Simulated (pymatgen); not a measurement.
# X-ray and neutron powder patterns of K₂CuC₂O₆

K₂CuC₂O₆ in the orthorhombic space group Fdd2, with a = 11.425 Å, b = 17.658 Å and c = 6.154 Å. The two patterns below are simulations from the same structure, for Cu Kα radiation (1.5418 Å) and neutrons of 2.52 Å (without magnetic scattering). The axis Q = 4π sin θ/λ doesn’t depend on the wavelength, so lines of the same planes stand at the same place.

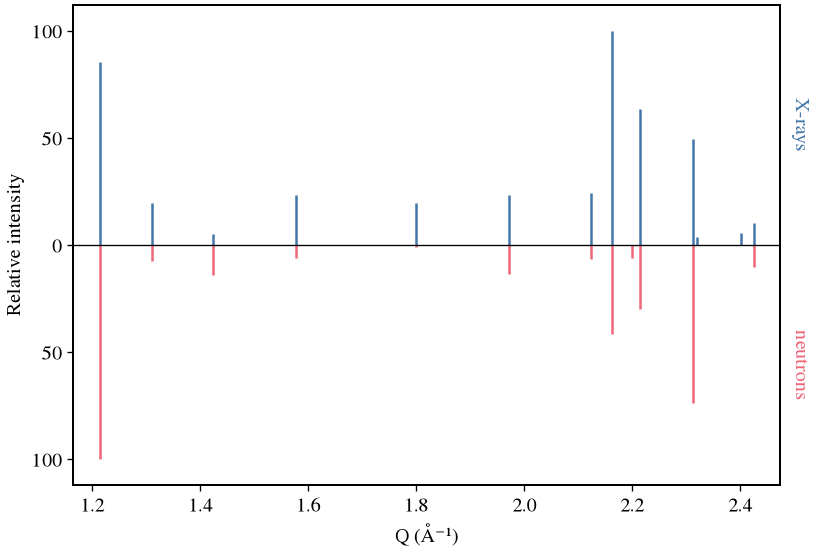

In the range that both cover, (022) (d = 2.906 Å) is the strongest line with X-rays and (111) (d = 5.180 Å) with neutrons. (022) goes from 100 % with X-rays to 42 % with neutrons. X-rays scatter from electrons, so Cu with 29 of them outweighs C with 6, and the atoms' scattering falls off towards high Q. Neutrons scatter from nuclei, without such a fall-off, and with scattering lengths that have nothing to do with the number of electrons: 7.7 fm for Cu, 3.7 fm for K, 5.8 fm for O and 6.6 fm for C. The X-ray pattern was computed with the atoms at rest, the neutron pattern with B factors of 0.2 to 0.5 Å². Both patterns are scaled to their strongest line in the range shown; lines under about 0.5 % are missing.

Wall times of the underlying runs (pymatgen, K2CuC2O6), all on 1 thread of Arm Neoverse V2, shared host:

| run | wall time |
| --- | --- |
| X-ray powder pattern | 1.3 s |
| neutron powder pattern | 1.3 s |
